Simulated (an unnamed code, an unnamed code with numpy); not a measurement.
# Electron–phonon renormalisation of the gap of BN, part 3 of 4

How does the gap of BN change when the atoms vibrate?

unnamed code; DFT LDA, scalar-relativistic, plane waves, PAW.

So far, gap on the ground-state mesh (eV): step 2 (run at the given cell) 4.35; step 3 (effective masses) 4.35; step 6 (frozen phonon, amplitude 0.12864 amu½ Å) 3.88; step 9 (phonons) 4.35. Also highest frequency (cm⁻¹): step 9 1251.

**10. Reference at rest, 54 atoms**

System of this step: BN. The cell holds 54 atoms: 27 B and 27 N. Cell: a = 7.692 Å, b = 7.692 Å, c = 7.692 Å, α = 60.0°, β = 60.0°, γ = 60.0°. It derives from BN, repeated 3×3×3.

input.yaml

```yaml
crystal:
  lattice:
    - [0.0, 5.439003, 5.439003]
    - [5.439003, 0.0, 5.439003]
    - [5.439003, 5.439003, 0.0]
  atoms:
    - { symbol: B, position: [0.0, 0.0, 0.0] }
    - { symbol: B, position: [0.3333333333, 0.0, 0.0] }
    - { symbol: B, position: [0.6666666667, 0.0, 0.0] }
    - { symbol: B, position: [0.0, 0.3333333333, 0.0] }
    - { symbol: B, position: [0.3333333333, 0.3333333333, 0.0] }
    - { symbol: B, position: [0.6666666667, 0.3333333333, 0.0] }
    - { symbol: B, position: [0.0, 0.6666666667, 0.0] }
    - { symbol: B, position: [0.3333333333, 0.6666666667, 0.0] }
    - { symbol: B, position: [0.6666666667, 0.6666666667, 0.0] }
    - { symbol: B, position: [0.0, 0.0, 0.3333333333] }
    - { symbol: B, position: [0.3333333333, 0.0, 0.3333333333] }
    - { symbol: B, position: [0.6666666667, 0.0, 0.3333333333] }
    - { symbol: B, position: [0.0, 0.3333333333, 0.3333333333] }
    - { symbol: B, position: [0.3333333333, 0.3333333333, 0.3333333333] }
    - { symbol: B, position: [0.6666666667, 0.3333333333, 0.3333333333] }
    - { symbol: B, position: [0.0, 0.6666666667, 0.3333333333] }
    - { symbol: B, position: [0.3333333333, 0.6666666667, 0.3333333333] }
    - { symbol: B, position: [0.6666666667, 0.6666666667, 0.3333333333] }
    - { symbol: B, position: [0.0, 0.0, 0.6666666667] }
    - { symbol: B, position: [0.3333333333, 0.0, 0.6666666667] }
    - { symbol: B, position: [0.6666666667, 0.0, 0.6666666667] }
    - { symbol: B, position: [0.0, 0.3333333333, 0.6666666667] }
    - { symbol: B, position: [0.3333333333, 0.3333333333, 0.6666666667] }
    - { symbol: B, position: [0.6666666667, 0.3333333333, 0.6666666667] }
    - { symbol: B, position: [0.0, 0.6666666667, 0.6666666667] }
    - { symbol: B, position: [0.3333333333, 0.6666666667, 0.6666666667] }
    - { symbol: B, position: [0.6666666667, 0.6666666667, 0.6666666667] }
    - { symbol: "N", position: [0.0833333333, 0.0833333333, 0.0833333333] }
    - { symbol: "N", position: [0.4166666667, 0.0833333333, 0.0833333333] }
    - { symbol: "N", position: [0.75, 0.0833333333, 0.0833333333] }
    - { symbol: "N", position: [0.0833333333, 0.4166666667, 0.0833333333] }
    - { symbol: "N", position: [0.4166666667, 0.4166666667, 0.0833333333] }
    - { symbol: "N", position: [0.75, 0.4166666667, 0.0833333333] }
    - { symbol: "N", position: [0.0833333333, 0.75, 0.0833333333] }
    - { symbol: "N", position: [0.4166666667, 0.75, 0.0833333333] }
    - { symbol: "N", position: [0.75, 0.75, 0.0833333333] }
    - { symbol: "N", position: [0.0833333333, 0.0833333333, 0.4166666667] }
    - { symbol: "N", position: [0.4166666667, 0.0833333333, 0.4166666667] }
    - { symbol: "N", position: [0.75, 0.0833333333, 0.4166666667] }
    - { symbol: "N", position: [0.0833333333, 0.4166666667, 0.4166666667] }
    - { symbol: "N", position: [0.4166666667, 0.4166666667, 0.4166666667] }
    - { symbol: "N", position: [0.75, 0.4166666667, 0.4166666667] }
    - { symbol: "N", position: [0.0833333333, 0.75, 0.4166666667] }
    - { symbol: "N", position: [0.4166666667, 0.75, 0.4166666667] }
    - { symbol: "N", position: [0.75, 0.75, 0.4166666667] }
    - { symbol: "N", position: [0.0833333333, 0.0833333333, 0.75] }
    - { symbol: "N", position: [0.4166666667, 0.0833333333, 0.75] }
    - { symbol: "N", position: [0.75, 0.0833333333, 0.75] }
    - { symbol: "N", position: [0.0833333333, 0.4166666667, 0.75] }
    - { symbol: "N", position: [0.4166666667, 0.4166666667, 0.75] }
    - { symbol: "N", position: [0.75, 0.4166666667, 0.75] }
    - { symbol: "N", position: [0.0833333333, 0.75, 0.75] }
    - { symbol: "N", position: [0.4166666667, 0.75, 0.75] }
    - { symbol: "N", position: [0.75, 0.75, 0.75] }
kpoints:
  mp_grid: { grid: [2, 2, 2] }
hamiltonian:
  xc: lda
scf:
  occupations: { method: gaussian, width: 0.01 }
  n_extra_bands: 13
output:
  stress: true
  eigenvalues: true
  eigenstates:
    kpoints: [[0.0, 0.0, 0.0], [0.0, 0.5, 0.5], [0.5, 0.0, 0.5], [0.5, 0.5, 0.0]]
```

Launch:

```bash
> dft run input.yaml --threads 8 --pin off --max-ram 16384MiB --backend cpu --events-out ev --progress --plain --runs-dir out
```

Numbers of over 12 decimals in the logs are rounded to 6 here.

The log of the run:

```text
[...]
Crystal: 54 atoms, lattice volume = 321.801 Å³
Basis set: ecut = 420 eV, 6231 PW (Γ)
Bands: 121, of which v1, the nominal top of the filled ones, is band 108 counted from 1 (107 counted from 0)
Symmetry: 648 space group operations
[...]
k-points: 3 of 8
[...]
-0.000000       0.000000     -14.153860
  P = ⅓ Tr σ = -14.1539 GPa (-141.539 kbar)
--- Band table (eV) ---
  k-point 0: bands = [... 104 lower, 9.2271, 10.7797, 10.7797, 10.7797, 16.3577, 16.3577, 16.3577, 16.3577, ... 9 higher]
  k-point 1: bands = [... 104 lower, 10.1632, 10.1632, 10.1632, 10.1632, 16.8845, 16.8845, 16.8845, 16.8845, ... 9 higher]
  k-point 2: bands = [... 104 lower, 9.9288, 9.9288, 9.9288, 9.9288, 15.1271, 18.3837, 18.3837, 18.3968, ... 9 higher]
[key lines of the parts left out:]
SCF converged after 6 iterations
Free energy (F): -14214.001393 eV
Fermi energy:    12.953399 eV
```

Wall time 6.2 s (8 threads of Intel Xeon at 2.70GHz, shared host); peak memory 1.3 GiB; 38 s of CPU time.

This step gave:

```yaml
free_energy: -14214.0014 eV
pressure: -14.15 GPa
energy_per_atom: -263.2222 eV
```

From the run's Fermi level; bands 1 to 108 are filled. Levels at the listed points:

```csv
k1,k2,k3,band 106 (eV),band 107 (eV),band 108 (eV),band 109 (eV),band 110 (eV),band 111 (eV)
0,0,0,-2.174,-2.174,-2.174,3.404,3.404,3.404
0,0.5,0.5,-3.025,-3.025,-3.025,2.174,5.43,5.43
0.5,0,0.5,-3.025,-3.025,-3.025,2.174,5.43,5.43
0.5,0.5,0,-3.025,-3.025,-3.025,2.174,5.43,5.43
```

The run ends at a pressure of -14.15 GPa.

**11. Displaced supercell, sign 1**

All modes are displaced at once by their r.m.s. amplitudes at 0 K with random signs.

input.yaml

```yaml
crystal:
  lattice:
    - [0.0, 5.439003, 5.439003]
    - [5.439003, 0.0, 5.439003]
    - [5.439003, 5.439003, 0.0]
  atoms:
    - { symbol: B, position: [0.0036685289, -0.0022493381, 0.0003325906] }
    - { symbol: B, position: [0.3231645617, 0.0030337812, -0.0075149663] }
    - { symbol: B, position: [0.6629804897, 0.0049787065, 0.004680869] }
    - { symbol: B, position: [0.0054181173, 0.3381292579, -0.0052959086] }
    - { symbol: B, position: [0.3342742508, 0.3277445816, 0.0090982801] }
    - { symbol: B, position: [0.6611915719, 0.3304785153, 0.0029070855] }
    - { symbol: B, position: [0.0104709536, 0.666576947, -0.0004590756] }
    - { symbol: B, position: [0.3411101467, 0.6503579113, -0.0008802946] }
    - { symbol: B, position: [0.6657515173, 0.655965343, 0.0065044178] }
    - { symbol: B, position: [-0.0002008329, 0.0094151853, 0.3436423985] }
    - { symbol: B, position: [0.328016423, 0.0030423232, 0.340501666] }
    - { symbol: B, position: [0.6587657904, 0.0053104338, 0.3387549586] }
    - { symbol: B, position: [0.0077475698, 0.3251232302, 0.3342075067] }
    - { symbol: B, position: [0.3400755795, 0.3280865308, 0.3350092192] }
    - { symbol: B, position: [0.6891134421, 0.3226497524, 0.3233719511] }
    - { symbol: B, position: [0.0108757084, 0.6717170804, 0.3228784258] }
    - { symbol: B, position: [0.3343392182, 0.6603075832, 0.3414932416] }
    - { symbol: B, position: [0.6628762373, 0.6804408389, 0.3220670044] }
    - { symbol: B, position: [0.0022625375, 0.008899077, 0.6691582283] }
    - { symbol: B, position: [0.3430513021, -0.0070511838, 0.6735702639] }
    - { symbol: B, position: [0.6606280607, 0.0092802365, 0.6576188388] }
    - { symbol: B, position: [-0.0008397678, 0.3352457907, 0.6654086851] }
    - { symbol: B, position: [0.3333400443, 0.3316629045, 0.6621887505] }
    - { symbol: B, position: [0.6721673329, 0.3403711927, 0.6508528492] }
    - { symbol: B, position: [-0.0020809691, 0.6673990656, 0.6617582347] }
    - { symbol: B, position: [0.3225001899, 0.6714602527, 0.6613018945] }
    - { symbol: B, position: [0.6691172726, 0.6592461297, 0.6743737103] }
    - { symbol: "N", position: [0.0713007197, 0.0842131033, 0.0950420377] }
    - { symbol: "N", position: [0.4076629454, 0.0796386559, 0.0863250701] }
    - { symbol: "N", position: [0.7493802621, 0.0801427571, 0.0821082095] }
    - { symbol: "N", position: [0.0779993579, 0.4208876617, 0.0850785143] }
    - { symbol: "N", position: [0.4170502454, 0.4122370787, 0.0889953915] }
    - { symbol: "N", position: [0.7494560097, 0.4202363656, 0.0841217929] }
    - { symbol: "N", position: [0.0857476794, 0.7405638772, 0.0845114106] }
    - { symbol: "N", position: [0.4121542122, 0.7564784814, 0.0864377699] }
    - { symbol: "N", position: [0.7530319132, 0.7471456386, 0.0820543604] }
    - { symbol: "N", position: [0.091632246, 0.0938304178, 0.4138145408] }
    - { symbol: "N", position: [0.4179356879, 0.0834690798, 0.4262949043] }
    - { symbol: "N", position: [0.7523135314, 0.0939291083, 0.4149281529] }
    - { symbol: "N", position: [0.0766815767, 0.4094127454, 0.4233678879] }
    - { symbol: "N", position: [0.4168253209, 0.4149264093, 0.4071516783] }
    - { symbol: "N", position: [0.7551827055, 0.4231602761, 0.405114876] }
    - { symbol: "N", position: [0.0851676635, 0.7493869309, 0.404204411] }
    - { symbol: "N", position: [0.4115232641, 0.7514579178, 0.4121417519] }
    - { symbol: "N", position: [0.7348863749, 0.7523446173, 0.4216731083] }
    - { symbol: "N", position: [0.0847034354, 0.078565901, 0.7581918425] }
    - { symbol: "N", position: [0.4162764555, 0.0856960666, 0.7498028649] }
    - { symbol: "N", position: [0.7478947578, 0.0861151096, 0.7539663764] }
    - { symbol: "N", position: [0.083424487, 0.418760399, 0.7458862717] }
    - { symbol: "N", position: [0.4201921774, 0.4185723936, 0.7482000365] }
    - { symbol: "N", position: [0.744840094, 0.4163936595, 0.7602286075] }
    - { symbol: "N", position: [0.0813575063, 0.7476289127, 0.7447515576] }
    - { symbol: "N", position: [0.4184657881, 0.7460612174, 0.7498703383] }
    - { symbol: "N", position: [0.7562090178, 0.7405803566, 0.7453594094] }
kpoints:
  mp_grid: { grid: [2, 2, 2] }
hamiltonian:
  xc: lda
scf:
  occupations: { method: gaussian, width: 0.01 }
  n_extra_bands: 13
output:
  stress: true
  eigenvalues: true
  eigenstates:
    kpoints: [[0.0, 0.0, 0.0], [0.0, 0.5, 0.5], [0.5, 0.0, 0.5], [0.5, 0.5, 0.0]]
```

The log of the run:

```text
[...]
Crystal: 54 atoms, lattice volume = 321.801 Å³
Basis set: ecut = 420 eV, 6231 PW (Γ)
Bands: 121, of which v1, the nominal top of the filled ones, is band 108 counted from 1 (107 counted from 0)
Symmetry: 1 space group operations
[...]
k-points: 8
[...]
SCF iter   1: F=—  HF=-14209.908726 eV  |F-HF|=—  |Δ(HF+E_count)|=         —  Δρ=7.52e-3  dr2=1.38e-1  ethr=1.77e-3  ⟨swp⟩=6.8  Hψ=4651  notcnv=0  defer=3
[...]
SCF iter   7: F=-14209.866514 eV  HF=-14209.866514 eV  |F-HF|=8.61e-9  |Δ(HF+E_count)|=   8.26e-9  Δρ=2.20e-6  dr2=1.17e-8  ethr=4.63e-11  ⟨swp⟩=12.9  Hψ=3910  notcnv=0
SCF 1 converged in 7 iterations: F = -14209.866514 eV  dr2 = 1.17e-8
[...]
SCF converged after 7 iterations
Free energy (F): -14209.866514 eV
[...]
Internal energy: -14209.866514 eV  (E = F + TS)
E sigma→0 (E₀):  -14209.866514 eV
Fermi energy:    13.007369 eV
[...]
--- Stress (GPa, compression-positive) ---
      -11.260594      -0.423755       0.767256
       -0.423755     -11.271562       0.180715
        0.767256       0.180715     -11.124223
  P = ⅓ Tr σ = -11.2188 GPa (-112.188 kbar)
--- Band table (eV; the first three rows and the last of 8) ---
  k-point 0: bands = [... 104 lower, 9.8476, 10.7880, 10.8514, 11.0511, 15.8277, 15.9829, 16.1399, 16.2887, ... 9 higher]
  k-point 1: bands = [... 104 lower, 10.0433, 10.3230, 10.3707, 10.4937, 16.2589, 16.5500, 16.6428, 16.7119, ... 9 higher]
  k-point 2: bands = [... 104 lower, 10.0433, 10.1837, 10.3432, 10.5951, 16.3717, 16.4492, 16.6555, 16.8548, ... 9 higher]
  k-point 7: bands = [... 104 lower, 10.0847, 10.2979, 10.3889, 10.5167, 16.3144, 16.5552, 16.7392, 16.7989, ... 9 higher]
```

Wall time 10 s (8 threads); peak memory 1.9 GiB.

This step gave:

- free energy: -14209.8665 eV
- pressure: -11.22 GPa
- energy per atom: -263.1457 eV

From the run's Fermi level; bands 1 to 108 are filled. Levels at the listed points:

```csv
k1,k2,k3,band 106 (eV),band 107 (eV),band 108 (eV),band 109 (eV),band 110 (eV),band 111 (eV)
0,0,0,-2.219,-2.156,-1.956,2.82,2.976,3.133
0,0.5,0.5,-2.982,-2.916,-2.822,2.016,4.67,4.92
0.5,0,0.5,-3,-2.949,-2.698,1.956,4.782,4.91
0.5,0.5,0,-3.074,-2.937,-2.682,1.977,4.857,4.96
```

The run ends at a pressure of -11.22 GPa.

**12. Displaced supercell, sign -1**

The mirror configuration, which cancels the odd orders.

input.yaml

```yaml
crystal:
  lattice:
    - [0.0, 5.439003, 5.439003]
    - [5.439003, 0.0, 5.439003]
    - [5.439003, 5.439003, 0.0]
  atoms:
    - { symbol: B, position: [-0.0036685289, 0.0022493381, -0.0003325906] }
    - { symbol: B, position: [0.343502105, -0.0030337812, 0.0075149663] }
    - { symbol: B, position: [0.6703528436, -0.0049787065, -0.004680869] }
    - { symbol: B, position: [-0.0054181173, 0.3285374088, 0.0052959086] }
    - { symbol: B, position: [0.3323924158, 0.3389220851, -0.0090982801] }
    - { symbol: B, position: [0.6721417614, 0.3361881514, -0.0029070855] }
    - { symbol: B, position: [-0.0104709536, 0.6667563864, 0.0004590756] }
    - { symbol: B, position: [0.3255565199, 0.6829754221, 0.0008802946] }
    - { symbol: B, position: [0.667581816, 0.6773679903, -0.0065044178] }
    - { symbol: B, position: [0.0002008329, -0.0094151853, 0.3230242681] }
    - { symbol: B, position: [0.3386502437, -0.0030423232, 0.3261650006] }
    - { symbol: B, position: [0.674567543, -0.0053104338, 0.3279117081] }
    - { symbol: B, position: [-0.0077475698, 0.3415434365, 0.33245916] }
    - { symbol: B, position: [0.3265910872, 0.3385801359, 0.3316574475] }
    - { symbol: B, position: [0.6442198912, 0.3440169142, 0.3432947155] }
    - { symbol: B, position: [-0.0108757084, 0.6616162529, 0.3437882409] }
    - { symbol: B, position: [0.3323274485, 0.6730257501, 0.3251734251] }
    - { symbol: B, position: [0.670457096, 0.6528924944, 0.3445996623] }
    - { symbol: B, position: [-0.0022625375, -0.008899077, 0.6641751051] }
    - { symbol: B, position: [0.3236153646, 0.0070511838, 0.6597630694] }
    - { symbol: B, position: [0.6727052726, -0.0092802365, 0.6757144946] }
    - { symbol: B, position: [0.0008397678, 0.331420876, 0.6679246482] }
    - { symbol: B, position: [0.3333266223, 0.3350037622, 0.6711445829] }
    - { symbol: B, position: [0.6611660005, 0.326295474, 0.6824804841] }
    - { symbol: B, position: [0.0020809691, 0.6659342677, 0.6715750986] }
    - { symbol: B, position: [0.3441664768, 0.6618730806, 0.6720314388] }
    - { symbol: B, position: [0.6642160607, 0.6740872036, 0.6589596231] }
    - { symbol: "N", position: [0.095365947, 0.0824535633, 0.071624629] }
    - { symbol: "N", position: [0.4256703879, 0.0870280108, 0.0803415966] }
    - { symbol: "N", position: [0.7506197379, 0.0865239096, 0.0845584572] }
    - { symbol: "N", position: [0.0886673088, 0.4124456716, 0.0815881524] }
    - { symbol: "N", position: [0.4162830879, 0.4210962547, 0.0776712751] }
    - { symbol: "N", position: [0.7505439903, 0.4130969678, 0.0825448738] }
    - { symbol: "N", position: [0.0809189873, 0.7594361228, 0.0821552561] }
    - { symbol: "N", position: [0.4211791212, 0.7435215186, 0.0802288968] }
    - { symbol: "N", position: [0.7469680868, 0.7528543614, 0.0846123063] }
    - { symbol: "N", position: [0.0750344207, 0.0728362488, 0.4195187925] }
    - { symbol: "N", position: [0.4153976454, 0.0831975869, 0.4070384291] }
    - { symbol: "N", position: [0.7476864686, 0.0727375584, 0.4184051804] }
    - { symbol: "N", position: [0.08998509, 0.423920588, 0.4099654454] }
    - { symbol: "N", position: [0.4165080124, 0.418406924, 0.426181655] }
    - { symbol: "N", position: [0.7448172945, 0.4101730572, 0.4282184573] }
    - { symbol: "N", position: [0.0814990032, 0.7506130691, 0.4291289223] }
    - { symbol: "N", position: [0.4218100692, 0.7485420822, 0.4211915814] }
    - { symbol: "N", position: [0.7651136251, 0.7476553827, 0.4116602251] }
    - { symbol: "N", position: [0.0819632313, 0.0881007656, 0.7418081575] }
    - { symbol: "N", position: [0.4170568779, 0.0809706001, 0.7501971351] }
    - { symbol: "N", position: [0.7521052422, 0.0805515571, 0.7460336236] }
    - { symbol: "N", position: [0.0832421796, 0.4145729343, 0.7541137283] }
    - { symbol: "N", position: [0.4131411559, 0.4147609397, 0.7517999635] }
    - { symbol: "N", position: [0.755159906, 0.4169396738, 0.7397713925] }
    - { symbol: "N", position: [0.0853091604, 0.7523710873, 0.7552484424] }
    - { symbol: "N", position: [0.4148675452, 0.7539387826, 0.7501296617] }
    - { symbol: "N", position: [0.7437909822, 0.7594196434, 0.7546405906] }
kpoints:
  mp_grid: { grid: [2, 2, 2] }
hamiltonian:
  xc: lda
scf:
  occupations: { method: gaussian, width: 0.01 }
  n_extra_bands: 13
output:
  stress: true
  eigenvalues: true
  eigenstates:
    kpoints: [[0.0, 0.0, 0.0], [0.0, 0.5, 0.5], [0.5, 0.0, 0.5], [0.5, 0.5, 0.0]]
```

The log of the run:

```text
[...]
Crystal: 54 atoms, lattice volume = 321.801 Å³
Basis set: ecut = 420 eV, 6231 PW (Γ)
Bands: 121, of which v1, the nominal top of the filled ones, is band 108 counted from 1 (107 counted from 0)
Symmetry: 1 space group operations
[...]
k-points: 8
[...]
k-point 0: bands = [... 104 lower, 9.8106, 10.7407, 10.9302, 11.0429, 15.7939, 16.0641, 16.0881, 16.2492, ... 9 higher]
  k-point 1: bands = [... 104 lower, 10.1074, 10.1825, 10.2632, 10.5678, 16.3474, 16.4221, 16.7070, 16.8345, ... 9 higher]
  k-point 2: bands = [... 104 lower, 9.8776, 10.2629, 10.4357, 10.5271, 16.3612, 16.5212, 16.6392, 16.7224, ... 9 higher]
  k-point 7: bands = [... 104 lower, 10.0243, 10.2603, 10.3061, 10.4449, 16.4144, 16.4780, 16.6903, 16.7538, ... 9 higher]
[key lines of the parts left out:]
SCF converged after 7 iterations
Free energy (F): -14209.831031 eV
Fermi energy:    13.008697 eV
P = ⅓ Tr σ = -11.1986 GPa (-111.986 kbar)
```

Run time: 10 s. Hardware: 8 threads; peak memory 1.9 GiB; 66 s of CPU time.

Numbers from this step:

```
free energy     : -14209.8310 eV
pressure        : -11.20 GPa
energy per atom : -263.1450 eV
```

The run ends at a pressure of -11.20 GPa.

**13. The gap's renormalisation**

Each thermal configuration displaces all atoms of the supercell along all modes at once, with r.m.s. amplitudes and random signs, and is paired with its mirror image. A pair's edges are averaged and taken against the cell at rest. The pairs give the spread. Only the first pair of displaced runs is shown.

This step: DFT LDA, scalar-relativistic, plane waves, PAW (unnamed code with numpy post-processing).

This step gave:

```
gap at rest                : 4.347 eV
modes left out             : 0
atoms                      : 54
zero point renormalisation : -237.2 meV
Fröhlich term left out     : -140.5 meV at 0 K: isotropic Froehlich term of the waves longer than the supercell, not in the shifts above
```

Fixed cell; edges from the mean electrostatic potential; means over the degenerate sets; no Froehlich term for waves longer than the supercell. Renormalisation, by row:

```csv
T (K),pairs of lines,gap shift (meV),standard error (meV),valence edge (meV),conduction edge (meV),potential energy (meV/atom),harmonic value (meV/atom),pressure change (GPa)
0,4,-237.2,7.1,114.3,-123,76.96,76.69,3.03
300,4,-242.6,7.4,116.3,-126.3,80.64,80.38,3.11
600,4,-288.4,9.2,136.1,-152.3,101.7,101.4,3.8
```

Electron-phonon part at fixed cell. Table of gap by temperature:

```csv
temperature (K),gap (eV)
0,4.11
300,4.10
600,4.06
```

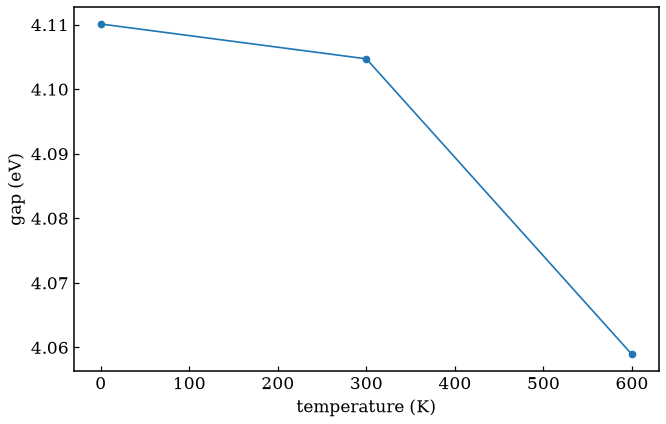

Gap against temperature.

[end of part 3 of 4]

[Launcher and loader lines and one remark on files are left out of these logs.]

[Logs are printed without paths, hosts, clocks, repeated set-up lines and the standing remarks that a program may print on its own settings, such as how far it seeks lower states.]

[Hosts, paths, dates, database ids (printed as entryN), source tags and the programs' standing remarks are cut or masked in the printed files.]
